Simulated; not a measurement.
# TaNH3+ (quintet): PBE, r2SCAN, PBE0, B3LYP, wB97M-V, B2PLYP, RPA-PBE over vertical gaps between states, def2-SVP

How well do these functionals follow the top wave-function level for TaNH3+ (quintet) over vertical gaps between states?

Method: def2-SVP, all electrons in the functionals, frozen cores in the correlation of double hybrids and RPA; program: unnamed code, Gaussian basis.

Plan: PBE, r2SCAN, PBE0, B3LYP, wB97M-V, B2PLYP, RPA-PBE, at charge 1, quintet; charge 1, triplet; charge 1, septet.

5 further runs of the same task are left out: 2 for a known fault of the program, 3 set aside as unsound or not needed. Runs told in other sessions of the task aren't counted.

## Step 1: What is computed

The geometry is a PBE0/def2-TZVP stationary point (not a proven minimum). No spin-orbit coupling is included. Elements past krypton take def2 core potentials.

5 atoms, charge 1, spin multiplicity 5.

Atoms are counted from 1 here; the program's logs count them from 0.

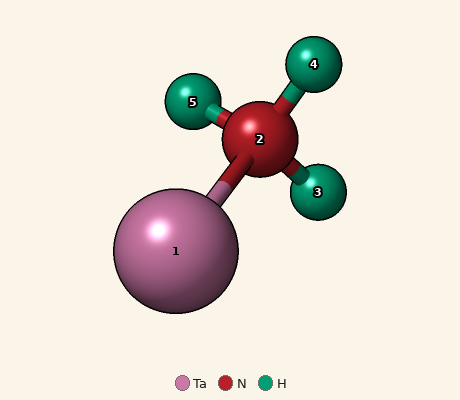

The geometry (tantalum pink, nitrogen red, hydrogen teal); atoms are numbered from 1 in the order of the file.

No dispersion term is added; wB97M-V holds VV10 nonlocal correlation. B3LYP takes the VWN-RPA correlation.

The geometry shown and the zero of energy belong to the point charge 1, quintet. The yardstick, UCCSD(T), and other wave-function levels (R restricted, U unrestricted, valence and pair active spaces) come from earlier runs.

## Step 2: PBE, charge 1, quintet

in.yaml

```yaml
crystal:
  periodic: [false, false, false]
  atoms:
    - {symbol: Ta, position_ang: [-0.198620, 0.001311, 0.001055]}
    - {symbol: N, position_ang: [2.039579, -0.013462, -0.010831]}
    - {symbol: H, position_ang: [2.431818, -0.955626, -0.007922]}
    - {symbol: H, position_ang: [2.445429, 0.457999, 0.798207]}
    - {symbol: H, position_ang: [2.436730, 0.449352, -0.829126]}
basis:
  gaussian: {orbitals: def2-SVP}
total_charge: 1
magnetization: {spin_polarized: true, initial_magnetization: 4}
hamiltonian: {xc: {name: PBE}}
output: {orbitals: {seedname: orbitals}}
```

Command:

```sh
$ dft run in.yaml --threads 1 --pin off --events-out ev --progress --plain --max-ram 4096MiB --backend cpu
```

What it wrote:

```text
Functional definition: PBE
  name "PBE"
  cite "Perdew, Burke & Ernzerhof, Phys. Rev. Lett. 77, 3865 (1996) doi:10.1103/PhysRevLett.77.3865"
  parent pbe
  parameter kappa = 0.804
  parameter beta = 0.06672455060314922
  exchange = pbe_x(kappa = kappa, mu = beta*pi^2/3)
  correlation = pbe_c(beta = beta)
650 factors; their error is unknown
mean field evaluation 1: about -3061.5451 eV, gradient 6.3e1 eV
mean field evaluation 2: about -2998.2921 eV, gradient 1.1e2 eV
mean field evaluation 4: about -3077.6654 eV, gradient 8.3e0 eV
mean field evaluation 8: about -3078.0897 eV, gradient 1.6e-1 eV
mean field evaluation 16: about -3078.0899 eV, gradient 2.9e-3 eV
mean field evaluation 32: about -3078.0898 eV, gradient 9.9e-2 eV
mean field evaluation 64: about -3078.0899 eV, gradient 5.9e-6 eV
mean field evaluation 96: about -3078.0899 eV, gradient 3.9e-4 eV
mean field evaluation 128: about -3078.0889 eV, gradient 9.9e-2 eV
mean field -3078.08985827 eV, -113.1177158871 hartree, gradient 8.4e-6 eV, S^2 6.003547; 9 other end points of the search recorded, 0 dependent functions left out
reference -3078.08990264 eV, -113.1177175177 hartree; 13, 9 occupied and 48, 52 virtual orbitals, 650 factors
Total energy: -3078.08990264 eV, -113.1177175177 hartree
```

It took 20 s on 1 thread of AMD EPYC 7R13, shared host.

From the report: ⟨S²⟩ of the determinant 6.004 (pure quintet: 6.00).

## Step 3: PBE, charge 1, triplet

Edit in.yaml of step 2 so:

```diff
@@ -11,3 +11,3 @@
 total_charge: 1
-magnetization: {spin_polarized: true, initial_magnetization: 4}
+magnetization: {spin_polarized: true, initial_magnetization: 2}
 hamiltonian: {xc: {name: PBE}}
```

Launched as before.

What it wrote, shortened:

```text
Functional definition: PBE
  name "PBE"
  cite "Perdew, Burke & Ernzerhof, Phys. Rev. Lett. 77, 3865 (1996) doi:10.1103/PhysRevLett.77.3865"
  parent pbe
[...]
650 factors; their error is unknown
[...]
mean field -3077.72727565 eV, -113.1043912216 hartree, gradient 5.3e-6 eV, S^2 2.599328; 4 other end points of the search recorded, 0 dependent functions left out
reference -3077.72731515 eV, -113.1043926732 hartree; 12, 10 occupied and 49, 51 virtual orbitals, 650 factors
Total energy: -3077.72731515 eV, -113.1043926732 hartree
```

It took 35 s on 1 thread of AMD EPYC 7R13, shared host.

From the report: ⟨S²⟩ of the determinant 2.599 (pure triplet: 2.00). The determinant of PBE (⟨S²⟩ 2.60) is far from a pure spin state, so its energy mixes those of several spin states; that is harmless only where they are near-degenerate.

From charge 1, quintet: +8.4 kcal/mol.

## Step 4: PBE, charge 1, septet

Edit in.yaml of step 3 so:

```diff
@@ -11,3 +11,3 @@
 total_charge: 1
-magnetization: {spin_polarized: true, initial_magnetization: 2}
+magnetization: {spin_polarized: true, initial_magnetization: 6}
 hamiltonian: {xc: {name: PBE}}
```

The command is unchanged.

What it wrote:

```text
Functional definition: PBE
  name "PBE"
  cite "Perdew, Burke & Ernzerhof, Phys. Rev. Lett. 77, 3865 (1996) doi:10.1103/PhysRevLett.77.3865"
  parent pbe
  parameter kappa = 0.804
  parameter beta = 0.06672455060314922
  exchange = pbe_x(kappa = kappa, mu = beta*pi^2/3)
  correlation = pbe_c(beta = beta)
650 factors; their error is unknown
mean field evaluation 1: about -3061.2907 eV, gradient 4.2e1 eV
mean field evaluation 2: about -3036.8336 eV, gradient 6.5e1 eV
mean field evaluation 4: about -3070.1759 eV, gradient 2.9e0 eV
mean field evaluation 8: about -3070.1849 eV, gradient 1.6e-1 eV
mean field evaluation 16: about -3070.1850 eV, gradient 1.5e-5 eV
mean field evaluation 32: about -3069.2341 eV, gradient 1.5e-3 eV
mean field evaluation 64: about -3064.7511 eV, gradient 1.4e1 eV
mean field -3070.18500507 eV, -112.8272178901 hartree, gradient 1.6e-5 eV, S^2 12.002018; 7 other end points of the search recorded, 0 dependent functions left out
reference -3070.18505602 eV, -112.8272197627 hartree; 14, 8 occupied and 47, 53 virtual orbitals, 650 factors
Total energy: -3070.18505602 eV, -112.8272197627 hartree
```

It took 7.5 s on 1 thread of AMD EPYC 7R13, shared host.

From the report: ⟨S²⟩ of the determinant 12.002 (pure septet: 12.00).

From charge 1, quintet: +182.3 kcal/mol.

## Step 5: r2SCAN, charge 1, quintet

Edit in.yaml of step 4 so:

```diff
@@ -11,4 +11,4 @@
 total_charge: 1
-magnetization: {spin_polarized: true, initial_magnetization: 6}
-hamiltonian: {xc: {name: PBE}}
-output: {orbitals: {seedname: orbitals}}
+magnetization: {spin_polarized: true, initial_magnetization: 4}
+hamiltonian: {xc: {name: r2SCAN}}
+output: {forces: true}
```

Launched as before.

What it wrote, shortened:

```text
Functional definition: r2SCAN
  name "r2SCAN"
  cite "Furness, Kaplan, Ning, Perdew & Sun, J. Phys. Chem. Lett. 11, 8208 (2020) doi:10.1021/acs.jpclett.0c02405"
  cite "Furness, Kaplan, Ning, Perdew & Sun, J. Phys. Chem. Lett. 11, 9248 (2020) doi:10.1021/acs.jpclett.0c03077"
  parent r2scan
[...]
650 factors; their error is unknown
[...]
mean field -3079.41786528 eV, -113.1665192447 hartree, gradient 5.6e-9 eV, S^2 6.005202; 22 other end points of the search recorded, 0 dependent functions left out
[...]
reference -3079.41788427 eV, -113.1665199424 hartree; 13, 9 occupied and 48, 52 virtual orbitals, 650 factors
WARN: the results are in doubt because the forces break the atoms' symmetry
Total energy: -3079.41788427 eV, -113.1665199424 hartree
Atom 0 at    -0.198620     0.001311     0.001055 Å, force    -0.232676     0.000587    -0.001330 eV/Å
Atom 1 at     2.039579    -0.013462    -0.010831 Å, force    -0.346005     0.005103     0.009843 eV/Å
Atom 2 at     2.431818    -0.955626    -0.007922 Å, force     0.190110    -0.279281    -0.000773 eV/Å
Atom 3 at     2.445429     0.457999     0.798207 Å, force     0.197766     0.137557     0.235970 eV/Å
Atom 4 at     2.436730     0.449352    -0.829126 Å, force     0.190805     0.136034    -0.243710 eV/Å
Dipole moment:     0.798193    -0.005321    -0.004402 e Å
In doubt: the forces break the atoms' symmetry
```

Wall time 80 s (1 thread of AMD EPYC 7R13, shared host).

From the report: ⟨S²⟩ of the determinant 6.005 (pure quintet: 6.00). Mind the lines of doubt at the end of the log.

## Step 6: r2SCAN, charge 1, triplet

Edit in.yaml of step 5 so:

```diff
@@ -11,4 +11,3 @@
 total_charge: 1
-magnetization: {spin_polarized: true, initial_magnetization: 4}
+magnetization: {spin_polarized: true, initial_magnetization: 2}
 hamiltonian: {xc: {name: r2SCAN}}
-output: {forces: true}
```

The command is unchanged.

What it wrote, shortened:

```text
Functional definition: r2SCAN
  name "r2SCAN"
  cite "Furness, Kaplan, Ning, Perdew & Sun, J. Phys. Chem. Lett. 11, 8208 (2020) doi:10.1021/acs.jpclett.0c02405"
  cite "Furness, Kaplan, Ning, Perdew & Sun, J. Phys. Chem. Lett. 11, 9248 (2020) doi:10.1021/acs.jpclett.0c03077"
  parent r2scan
[...]
650 factors; their error is unknown
[...]
mean field -3078.93635976 eV, -113.1488242432 hartree, gradient 2.6e-6 eV, S^2 2.752246; 16 other end points of the search recorded, 0 dependent functions left out
reference -3078.93638098 eV, -113.1488250231 hartree; 12, 10 occupied and 49, 51 virtual orbitals, 650 factors
Total energy: -3078.93638098 eV, -113.1488250231 hartree
```

Run time: 3.3 min. Hardware: 1 thread of AMD EPYC 7R13, shared host.

From the report: ⟨S²⟩ of the determinant 2.752 (pure triplet: 2.00). The determinant of r2SCAN (⟨S²⟩ 2.75) is far from a pure spin state, so its energy mixes those of several spin states; that is harmless only where they are near-degenerate.

From charge 1, quintet: +11.1 kcal/mol.

## Step 7: r2SCAN, charge 1, septet

Edit in.yaml of step 6 so:

```diff
@@ -11,3 +11,3 @@
 total_charge: 1
-magnetization: {spin_polarized: true, initial_magnetization: 2}
+magnetization: {spin_polarized: true, initial_magnetization: 6}
 hamiltonian: {xc: {name: r2SCAN}}
```

Same command.

What it wrote, shortened:

```text
Functional definition: r2SCAN
  name "r2SCAN"
  cite "Furness, Kaplan, Ning, Perdew & Sun, J. Phys. Chem. Lett. 11, 8208 (2020) doi:10.1021/acs.jpclett.0c02405"
  cite "Furness, Kaplan, Ning, Perdew & Sun, J. Phys. Chem. Lett. 11, 9248 (2020) doi:10.1021/acs.jpclett.0c03077"
  parent r2scan
[...]
650 factors; their error is unknown
[...]
mean field -3071.62873413 eV, -112.8802739544 hartree, gradient 7.6e-6 eV, S^2 12.004315; 10 other end points of the search recorded, 0 dependent functions left out
reference -3071.62875508 eV, -112.8802747245 hartree; 14, 8 occupied and 47, 53 virtual orbitals, 650 factors
Total energy: -3071.62875508 eV, -112.8802747245 hartree
```

It took 18 s on 1 thread of AMD EPYC 7R13, shared host.

From the report: ⟨S²⟩ of the determinant 12.004 (pure septet: 12.00).

From charge 1, quintet: +179.6 kcal/mol.

## Step 8: PBE0, charge 1, quintet

Edit in.yaml of step 7 so:

```diff
@@ -11,3 +11,4 @@
 total_charge: 1
-magnetization: {spin_polarized: true, initial_magnetization: 6}
-hamiltonian: {xc: {name: r2SCAN}}
+magnetization: {spin_polarized: true, initial_magnetization: 4}
+hamiltonian: {xc: {name: PBE0}}
+output: {forces: true, orbitals: {seedname: orbitals}}
```

Launched as before.

What it wrote, shortened:

```text
Functional definition: PBE0
  name "PBE0"
  cite "Adamo & Barone, J. Chem. Phys. 110, 6158 (1999) doi:10.1063/1.478522"
  cite "Perdew, Burke & Ernzerhof, Phys. Rev. Lett. 77, 3865 (1996) doi:10.1103/PhysRevLett.77.3865"
  parent pbe
[...]
619 factors; integrals over basis functions are off by at most 9.6e-4 eV
[...]
mean field -3077.40523374 eV, -113.0925563998 hartree, gradient 4.7e-10 eV, S^2 6.003619; 5 other end points of the search recorded, 0 dependent functions left out
[...]
reference -3077.40526679 eV, -113.0925576143 hartree; 13, 9 occupied and 48, 52 virtual orbitals, 619 factors
Total energy: -3077.40526679 eV, -113.0925576143 hartree
Atom 0 at    -0.198620     0.001311     0.001055 Å, force    -0.122182     0.004931     0.000627 eV/Å
Atom 1 at     2.039579    -0.013462    -0.010831 Å, force    -0.336821    -0.006942     0.001837 eV/Å
Atom 2 at     2.431818    -0.955626    -0.007922 Å, force     0.156644    -0.224972     0.000358 eV/Å
Atom 3 at     2.445429     0.457999     0.798207 Å, force     0.152230     0.114536     0.195181 eV/Å
Atom 4 at     2.436730     0.449352    -0.829126 Å, force     0.150128     0.112446    -0.198003 eV/Å
Dipole moment:     0.779874    -0.004381    -0.004146 e Å
```

Wall time 23 s (1 thread of AMD EPYC 7R13, shared host).

From the report: ⟨S²⟩ of the determinant 6.004 (pure quintet: 6.00).

## Step 9: PBE0, charge 1, triplet

Edit in.yaml of step 8 so:

```diff
@@ -11,4 +11,4 @@
 total_charge: 1
-magnetization: {spin_polarized: true, initial_magnetization: 4}
+magnetization: {spin_polarized: true, initial_magnetization: 2}
 hamiltonian: {xc: {name: PBE0}}
-output: {forces: true, orbitals: {seedname: orbitals}}
+output: {orbitals: {seedname: orbitals}}
```

Launched as before.

What it wrote, shortened:

```text
Functional definition: PBE0
  name "PBE0"
  cite "Adamo & Barone, J. Chem. Phys. 110, 6158 (1999) doi:10.1063/1.478522"
  cite "Perdew, Burke & Ernzerhof, Phys. Rev. Lett. 77, 3865 (1996) doi:10.1103/PhysRevLett.77.3865"
  parent pbe
[...]
676 factors; their error is unknown
[...]
mean field -3076.93635138 eV, -113.0753252909 hartree, gradient 8.4e-6 eV, S^2 2.628131; 9 other end points of the search recorded, 0 dependent functions left out
reference -3076.93638080 eV, -113.0753263718 hartree; 12, 10 occupied and 49, 51 virtual orbitals, 676 factors
Total energy: -3076.93638080 eV, -113.0753263718 hartree
```

It took 41 s on 1 thread of AMD EPYC 7R13, shared host.

From the report: ⟨S²⟩ of the determinant 2.628 (pure triplet: 2.00). The determinant of PBE0 (⟨S²⟩ 2.63) is far from a pure spin state, so its energy mixes those of several spin states; that is harmless only where they are near-degenerate.

From charge 1, quintet: +10.8 kcal/mol.

The fields below are evaluated on a grid from the run's orbitals.

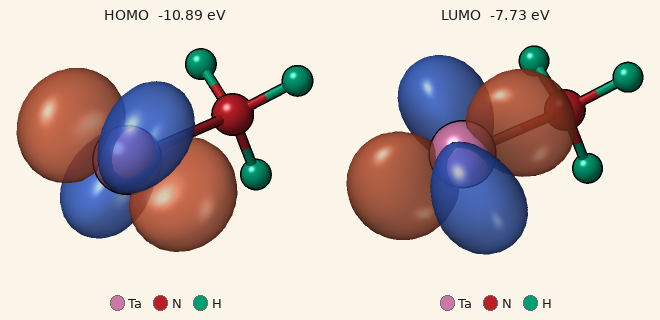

Frontier orbitals at PBE0/def2-SVP (alpha spin); each surface holds 70 % of the orbital's density, blue and red mark the sign.

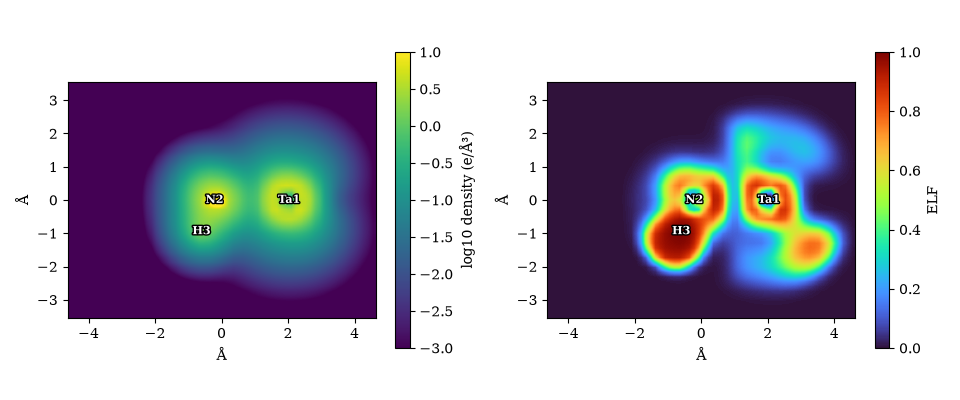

Density (left) and ELF (right) in a plane through or near 3 of the atoms.

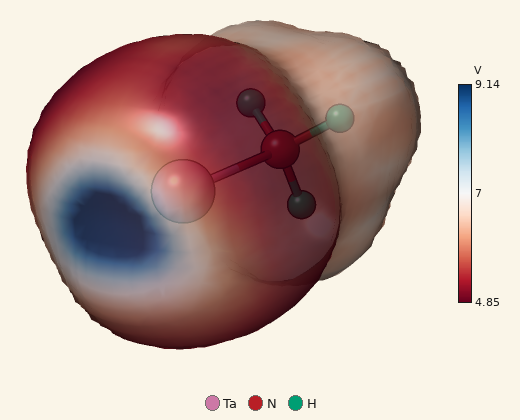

The potential that a unit positive charge feels on the 0.002 e/bohr³ surface, from 4.85 to 9.14 V.

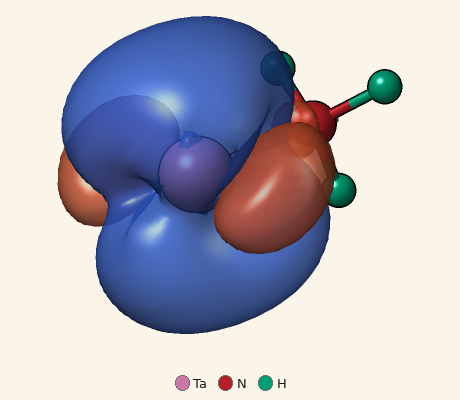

Spin density at ±0.03 e/Å³ (alpha excess blue, beta excess red).

## Step 10: PBE0, charge 1, septet

Edit in.yaml of step 9 so:

```diff
@@ -11,3 +11,3 @@
 total_charge: 1
-magnetization: {spin_polarized: true, initial_magnetization: 2}
+magnetization: {spin_polarized: true, initial_magnetization: 6}
 hamiltonian: {xc: {name: PBE0}}
```

Same command.

What it wrote:

```text
Functional definition: PBE0
  name "PBE0"
  cite "Adamo & Barone, J. Chem. Phys. 110, 6158 (1999) doi:10.1063/1.478522"
  cite "Perdew, Burke & Ernzerhof, Phys. Rev. Lett. 77, 3865 (1996) doi:10.1103/PhysRevLett.77.3865"
  parent pbe
  parameter a = 0.25
  parameter kappa = 0.804
  parameter beta = 0.06672455060314922
  exchange = (1 - a)*pbe_x(kappa = kappa, mu = beta*pi^2/3) + a*exact_x
  correlation = pbe_c(beta = beta)
676 factors; their error is unknown
mean field evaluation 1: about -3064.3682 eV, gradient 3.3e1 eV
mean field evaluation 2: about -3064.4387 eV, gradient 3.3e1 eV
mean field evaluation 4: about -3069.3316 eV, gradient 5.6e-1 eV
mean field evaluation 8: about -3069.4557 eV, gradient 2.0e-1 eV
mean field evaluation 16: about -3069.4558 eV, gradient 4.0e-5 eV
mean field -3069.45580449 eV, -112.8004202631 hartree, gradient 4.0e-5 eV, S^2 12.003048; 4 other end points of the search recorded, 0 dependent functions left out
reference -3069.45584340 eV, -112.8004216931 hartree; 14, 8 occupied and 47, 53 virtual orbitals, 676 factors
Total energy: -3069.45584340 eV, -112.8004216931 hartree
```

It took 2.3 s on 1 thread of AMD EPYC 7R13, shared host.

From the report: ⟨S²⟩ of the determinant 12.003 (pure septet: 12.00).

From charge 1, quintet: +183.3 kcal/mol.

## Step 11: B3LYP, charge 1, quintet

Edit in.yaml of step 10 so:

```diff
@@ -11,4 +11,3 @@
 total_charge: 1
-magnetization: {spin_polarized: true, initial_magnetization: 6}
-hamiltonian: {xc: {name: PBE0}}
-output: {orbitals: {seedname: orbitals}}
+magnetization: {spin_polarized: true, initial_magnetization: 4}
+hamiltonian: {xc: {name: B3LYP}}
```

Same command.

What it wrote, shortened:

```text
Functional definition: B3LYP
  name "B3LYP"
  cite "Stephens, Devlin, Chabalowski & Frisch, J. Phys. Chem. 98, 11623 (1994) doi:10.1021/j100096a001"
  cite "Becke, Phys. Rev. A 38, 3098 (1988) doi:10.1103/PhysRevA.38.3098"
  cite "Lee, Yang & Parr, Phys. Rev. B 37, 785 (1988) doi:10.1103/PhysRevB.37.785"
  cite "Vosko, Wilk & Nusair, Can. J. Phys. 58, 1200 (1980) doi:10.1139/p80-159"
[...]
676 factors; their error is unknown
[...]
mean field -3079.86733746 eV, -113.1830370427 hartree, gradient 4.3e-6 eV, S^2 6.001982; 4 other end points of the search recorded, 0 dependent functions left out
reference -3079.86754554 eV, -113.1830446894 hartree; 13, 9 occupied and 48, 52 virtual orbitals, 676 factors
Total energy: -3079.86754554 eV, -113.1830446894 hartree
```

Wall time 15 s (1 thread of AMD EPYC 7R13, shared host).

From the report: ⟨S²⟩ of the determinant 6.002 (pure quintet: 6.00).

## Step 12: B3LYP, charge 1, triplet

Edit in.yaml of step 11 so:

```diff
@@ -11,3 +11,3 @@
 total_charge: 1
-magnetization: {spin_polarized: true, initial_magnetization: 4}
+magnetization: {spin_polarized: true, initial_magnetization: 2}
 hamiltonian: {xc: {name: B3LYP}}
```

The command is unchanged.

What it wrote, shortened:

```text
Functional definition: B3LYP
  name "B3LYP"
  cite "Stephens, Devlin, Chabalowski & Frisch, J. Phys. Chem. 98, 11623 (1994) doi:10.1021/j100096a001"
  cite "Becke, Phys. Rev. A 38, 3098 (1988) doi:10.1103/PhysRevA.38.3098"
  cite "Lee, Yang & Parr, Phys. Rev. B 37, 785 (1988) doi:10.1103/PhysRevB.37.785"
  cite "Vosko, Wilk & Nusair, Can. J. Phys. 58, 1200 (1980) doi:10.1139/p80-159"
[...]
676 factors; their error is unknown
[...]
mean field -3079.67534808 eV, -113.1759815631 hartree, gradient 8.9e-6 eV, S^2 2.444863; 9 other end points of the search recorded, 0 dependent functions left out
reference -3079.67555413 eV, -113.1759891354 hartree; 12, 10 occupied and 49, 51 virtual orbitals, 676 factors
Total energy: -3079.67555413 eV, -113.1759891354 hartree
```

Wall time 24 s (1 thread of AMD EPYC 7R13, shared host).

From the report: ⟨S²⟩ of the determinant 2.445 (pure triplet: 2.00).

From charge 1, quintet: +4.4 kcal/mol.

## Step 13: B3LYP, charge 1, septet

Edit in.yaml of step 12 so:

```diff
@@ -11,3 +11,3 @@
 total_charge: 1
-magnetization: {spin_polarized: true, initial_magnetization: 2}
+magnetization: {spin_polarized: true, initial_magnetization: 6}
 hamiltonian: {xc: {name: B3LYP}}
```

The command is unchanged.

What it wrote, shortened:

```text
Functional definition: B3LYP
  name "B3LYP"
  cite "Stephens, Devlin, Chabalowski & Frisch, J. Phys. Chem. 98, 11623 (1994) doi:10.1021/j100096a001"
  cite "Becke, Phys. Rev. A 38, 3098 (1988) doi:10.1103/PhysRevA.38.3098"
  cite "Lee, Yang & Parr, Phys. Rev. B 37, 785 (1988) doi:10.1103/PhysRevB.37.785"
  cite "Vosko, Wilk & Nusair, Can. J. Phys. 58, 1200 (1980) doi:10.1139/p80-159"
[...]
676 factors; their error is unknown
[...]
mean field -3071.70719455 eV, -112.8831573217 hartree, gradient 1.8e-5 eV, S^2 12.002151; 6 other end points of the search recorded, 0 dependent functions left out
reference -3071.70741949 eV, -112.8831655881 hartree; 14, 8 occupied and 47, 53 virtual orbitals, 676 factors
Total energy: -3071.70741949 eV, -112.8831655881 hartree
```

Wall time 2.6 s (1 thread of AMD EPYC 7R13, shared host).

From the report: ⟨S²⟩ of the determinant 12.002 (pure septet: 12.00).

From charge 1, quintet: +188.2 kcal/mol.

## Step 14: wB97M-V, charge 1, quintet

Edit in.yaml of step 13 so:

```diff
@@ -11,3 +11,4 @@
 total_charge: 1
-magnetization: {spin_polarized: true, initial_magnetization: 6}
-hamiltonian: {xc: {name: B3LYP}}
+magnetization: {spin_polarized: true, initial_magnetization: 4}
+hamiltonian: {xc: {name: wB97M-V}}
+output: {forces: true, orbitals: {seedname: orbitals}}
```

Launched as before.

What it wrote, shortened:

```text
Functional definition: wB97M-V
  name "wB97M-V"
  cite "Mardirossian & Head-Gordon, J. Chem. Phys. 144, 214110 (2016) doi:10.1063/1.4952647"
  cite "Becke, J. Chem. Phys. 107, 8554 (1997) doi:10.1063/1.475007"
  cite "Vydrov & Van Voorhis, J. Chem. Phys. 133, 244103 (2010) doi:10.1063/1.3521275"
  # Of w^i u^j: cxij and so on, Table III.
[...]
  gx(w, u) = 1 - cx + cx01*u + cx10*w
  gss(w, u) = css00 + css04*u^4 + css10*w + css20*w^2 + css43*w^4*u^3
  gos(w, u) = cos00 + cos10*w + (cos20 + cos21*u)*w^2 + (cos60 + cos61*u)*w^6
[...]
      + integral(e_c_pw_mod_opposite_spin*gos(b97_w_opposite, b97_u_opposite)) + vv10(b, c)
619 factors; integrals over basis functions are off by at most 9.6e-4 eV
170 factors; integrals over basis functions are off by at most 1.0e-4 eV
[...]
mean field -3076.09298619 eV, -113.0443321918 hartree, gradient 2.1e-10 eV, S^2 6.003132; 10 other end points of the search recorded, 0 dependent functions left out
[...]
reference -3076.09302982 eV, -113.0443337950 hartree; 13, 9 occupied and 48, 52 virtual orbitals, 619 factors
WARN: the results are in doubt because the forces break the atoms' symmetry
Total energy: -3076.09302982 eV, -113.0443337950 hartree
Atom 0 at    -0.198620     0.001311     0.001055 Å, force    -0.338860     0.000196    -0.001589 eV/Å
Atom 1 at     2.039579    -0.013462    -0.010831 Å, force    -0.219705     0.005372     0.007553 eV/Å
Atom 2 at     2.431818    -0.955626    -0.007922 Å, force     0.182071    -0.220355    -0.000235 eV/Å
Atom 3 at     2.445429     0.457999     0.798207 Å, force     0.193190     0.107876     0.185773 eV/Å
Atom 4 at     2.436730     0.449352    -0.829126 Å, force     0.183304     0.106911    -0.191503 eV/Å
Dipole moment:     0.774713    -0.005551    -0.004842 e Å
In doubt: the forces break the atoms' symmetry
```

It took 4.8 min on 1 thread of AMD EPYC 7R13, shared host; peak memory 0.35 GiB.

From the report: ⟨S²⟩ of the determinant 6.003 (pure quintet: 6.00). Mind the lines of doubt at the end of the log.

(Part 1 of 2 ends here.)
